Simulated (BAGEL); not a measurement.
# C2H5F (SMILES CCF): B3LYP/aug-cc-pVDZ (density fitting with qzvpp-jkfit)

What is the energy change on altering one bond length of C2H5F at B3LYP/aug-cc-pVDZ (density fitting with qzvpp-jkfit)? 

The results are computed with BAGEL 1.2.2.

12 further runs of the same task are left out: 12 set aside as unsound or not needed.

**Experimental background.**

From NIST CCCBDB, for the gas: dipole moment 1.96 D.

The runs below are set against these values where they give the same quantity.

## Step 1: The structure to begin with

The species is C2H5F (8 atoms), meant as a singlet with charge 0. SMILES: `CCF`. The coordinates come from a PBE0-D4/def2-TZVP relaxation.

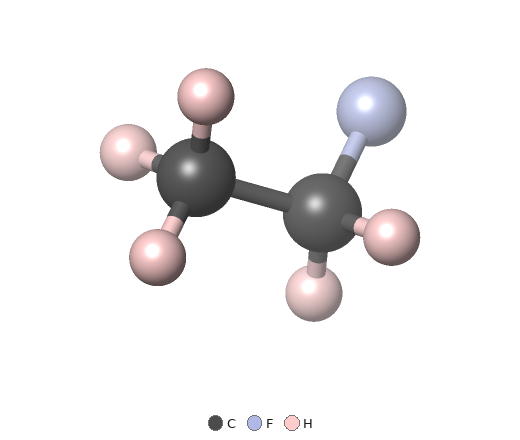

Viewed from a chosen angle; carbon dark grey, fluorine light blue, hydrogen pink.

## Step 2: A single-point energy at B3LYP/aug-cc-pVDZ (density fitting with qzvpp-jkfit)

File input.json:

```json
{ "bagel": [

{
  "title": "molecule",
  "basis": "aug-cc-pvdz.json",
  "df_basis": "qzvpp-jkfit",
  "angstrom": true,
  "geometry": [
    { "atom": "C", "xyz": [   -0.431700,    0.566900,   -0.264600 ] },
    { "atom": "C", "xyz": [    0.378400,   -0.599100,    0.230500 ] },
    { "atom": "F", "xyz": [    1.663300,   -0.186400,    0.546500 ] },
    { "atom": "H", "xyz": [   -1.443900,    0.237400,   -0.512600 ] },
    { "atom": "H", "xyz": [    0.018600,    0.998500,   -1.160400 ] },
    { "atom": "H", "xyz": [   -0.500300,    1.343000,    0.499800 ] },
    { "atom": "H", "xyz": [    0.464000,   -1.381500,   -0.529800 ] },
    { "atom": "H", "xyz": [   -0.056300,   -1.036000,    1.134800 ] }
  ]
},
{ "title": "ks", "xc_func": "b3lyp" },
{ "title": "print", "file": "orbitals.molden", "orbitals": true }

]}
```

The basis set aug-cc-pVDZ is read from a file made from the Basis Set Exchange's data (not shown).

Started as:

```bash
BAGEL_NUM_THREADS=1 BAGEL input.json > input.out
```

Log:

```text
* using 1 threads per process

  ===============================================================
  ===============================================================

  *** Geometry ***

  { "atom" : "C", "xyz" : [     -0.815795,      1.071286,     -0.500022 ] },
  { "atom" : "C", "xyz" : [      0.715072,     -1.132135,      0.435582 ] },
  { "atom" : "F", "xyz" : [      3.143181,     -0.352245,      1.032735 ] },
  { "atom" : "H", "xyz" : [     -2.728576,      0.448621,     -0.968674 ] },
  { "atom" : "H", "xyz" : [      0.035149,      1.886892,     -2.192838 ] },
  { "atom" : "H", "xyz" : [     -0.945430,      2.537902,      0.944485 ] },
  { "atom" : "H", "xyz" : [      0.876833,     -2.610657,     -1.001177 ] },
  { "atom" : "H", "xyz" : [     -0.106392,     -1.957756,      2.144461 ] },

  Number of auxiliary basis functions:      317

  Since a DF basis is specified, we compute 2- and 3-index integrals:
    o Being stored without compression. Storage requirement is 0.033 GB

  Number of basis functions:      114
  Number of electrons      :       26

    * METHOD: MOLECULE                             0.25

  *** Kohn-Sham DFT ***

    * Removing 13974 points whose weight is below 1.00e-10
    * Grid points: 105274

  === Nuclear Repulsion ===
    79.4159691191

       - DIIS with orbital gradients will be used.

  === KS iteration (b3lyp / aug-cc-pvdz.json) ===
      0       -155.56190144          0.08909946           0.57
      1       -130.02686969          0.13430066           0.68
      2       -142.89180501          0.14879992           0.53
      3       -175.37723824          0.07258398           0.71
      4       -176.46913383          0.07494496           0.54
      5       -177.73755824          0.05230860           0.75
      6       -178.12024719          0.04725658           0.61
      7       -178.95893097          0.01814199           0.52
      8       -179.07705991          0.00397668           0.54
      9       -179.08518251          0.00058241           0.51
     10       -179.08530599          0.00024492           0.54
     11       -179.08534095          0.00004695           0.55
     12       -179.08534230          0.00002303           0.56
     13       -179.08534257          0.00000446           0.55
     14       -179.08534258          0.00000055           0.54
     15       -179.08534258          0.00000010           0.66
     16       -179.08534258          0.00000006           0.54
     17       -179.08534258          0.00000001           0.58
     18       -179.08534258          0.00000000           0.56
    * SCF iteration converged.

    * Permanent dipole moment:
           (    0.721022,     0.145380,     0.195197) a.u.

    * METHOD: KS                                  12.17

    * METHOD: PRINT                                0.03

  ===============================================================
```

It took 13 s on 1 thread of Intel Xeon Platinum 8259CL at 2.50GHz (Skylake/Cascade Lake), shared host; peak memory 0.53 GiB.

## Step 3: The distorted shape

File job.json:

```json
{ "bagel": [

{
  "title": "molecule",
  "basis": "aug-cc-pvdz.json",
  "df_basis": "qzvpp-jkfit",
  "angstrom": true,
  "geometry": [
    { "atom": "C", "xyz": [   -0.656833,    0.351117,    0.183265 ] },
    { "atom": "C", "xyz": [    0.153267,   -0.814883,    0.678365 ] },
    { "atom": "F", "xyz": [    1.438167,   -0.402183,    0.994365 ] },
    { "atom": "H", "xyz": [   -1.669033,    0.021617,   -0.064735 ] },
    { "atom": "H", "xyz": [    0.018600,    0.998500,   -1.160400 ] },
    { "atom": "H", "xyz": [   -0.725433,    1.127217,    0.947665 ] },
    { "atom": "H", "xyz": [    0.238867,   -1.597283,   -0.081935 ] },
    { "atom": "H", "xyz": [   -0.281433,   -1.251783,    1.582665 ] }
  ]
},
{
  "title": "ks",
  "xc_func": "b3lyp"
},
{
  "title": "print",
  "file": "orbitals.molden",
  "orbitals": true
}

]}
```

The basis set aug-cc-pVDZ is read from a file made from the Basis Set Exchange's data (not shown).

Started as:

```bash
BAGEL_NUM_THREADS=1 BAGEL job.json > job.out
```

Log:

```text
* using 1 threads per process

  ===============================================================
  ===============================================================

  *** Geometry ***

  { "atom" : "C", "xyz" : [     -1.241234,      0.663515,      0.346321 ] },
  { "atom" : "C", "xyz" : [      0.289633,     -1.539906,      1.281924 ] },
  { "atom" : "F", "xyz" : [      2.717742,     -0.760016,      1.879078 ] },
  { "atom" : "H", "xyz" : [     -3.154015,      0.040850,     -0.122331 ] },
  { "atom" : "H", "xyz" : [      0.035149,      1.886892,     -2.192838 ] },
  { "atom" : "H", "xyz" : [     -1.370870,      2.130131,      1.790827 ] },
  { "atom" : "H", "xyz" : [      0.451393,     -3.018427,     -0.154835 ] },
  { "atom" : "H", "xyz" : [     -0.531831,     -2.365527,      2.990803 ] },

  Number of auxiliary basis functions:      317

  Since a DF basis is specified, we compute 2- and 3-index integrals:
    o Being stored without compression. Storage requirement is 0.033 GB

  Number of basis functions:      114
  Number of electrons      :       26

    * METHOD: MOLECULE                             0.22

  *** Kohn-Sham DFT ***

    * Removing 13305 points whose weight is below 1.00e-10
    * Grid points: 105943

  === Nuclear Repulsion ===
    77.8494679285

       - DIIS with orbital gradients will be used.

  === KS iteration (b3lyp / aug-cc-pvdz.json) ===
      0       -155.61693279          0.08800013           0.66
      1       -130.31848217          0.12003999           0.52
      2       -143.67539574          0.14655011           0.48
      3       -172.04600179          0.08950886           0.56
      4       -174.95694705          0.07374295           0.50
      5       -176.40132699          0.06230683           0.49
      6       -176.11299691          0.06557679           0.59
      7       -157.52083286          0.21403568           0.57
      8       -177.22757587          0.06410560           0.50
      9       -178.97007728          0.01065789           0.48
     10       -178.95646738          0.00948242           0.48
     11       -179.01199756          0.00146154           0.49
     12       -179.01238699          0.00130895           0.48
     13       -179.01320340          0.00023662           0.48
     14       -179.01323404          0.00003949           0.49
     15       -179.01323446          0.00001289           0.49
     16       -179.01323456          0.00000262           0.49
     17       -179.01323457          0.00000121           0.48
     18       -179.01323457          0.00000019           0.48
     19       -179.01323457          0.00000009           0.48
     20       -179.01323457          0.00000002           0.48
     21       -179.01323457          0.00000000           0.51
    * SCF iteration converged.

    * Permanent dipole moment:
           (    0.775442,     0.269859,     0.000457) a.u.

    * METHOD: KS                                  12.24

    * METHOD: PRINT                                0.03

  ===============================================================
```

It took 13 s on 1 thread of Intel Xeon Platinum 8259CL at 2.50GHz (Skylake/Cascade Lake), shared host; peak memory 0.53 GiB.

## Step 4: Outcome

Level: B3LYP/aug-cc-pVDZ (density fitting with qzvpp-jkfit).

```
                                                         quantity          value
                                        first shape: total energy  -179.08534 Eh
                                       first shape: dipole moment         1.93 D
                                         first shape: HOMO energy       -9.17 eV
                                         first shape: LUMO energy       -0.26 eV
                                       first shape: HOMO–LUMO gap        8.92 eV
                                    distorted shape: total energy  -179.01323 Eh
                                   distorted shape: dipole moment         2.09 D
                                     distorted shape: HOMO energy       -8.59 eV
                                     distorted shape: LUMO energy       -0.96 eV
                                   distorted shape: HOMO–LUMO gap        7.64 eV
energy change with the C1–H5 bond stretched from 1.092 to 1.637 Å       1.962 eV
```

**Reading.** With the C1–H5 bond stretched from 1.092 to 1.637 Å the energy rises by 1.96 eV (45 kcal/mol). The first shape isn't relaxed at this level, so the change isn't measured from a minimum. Experiment gives 1.96 D for the dipole moment (NIST CCCBDB), so the computed value is 0.03 D (1.3 %) too low.
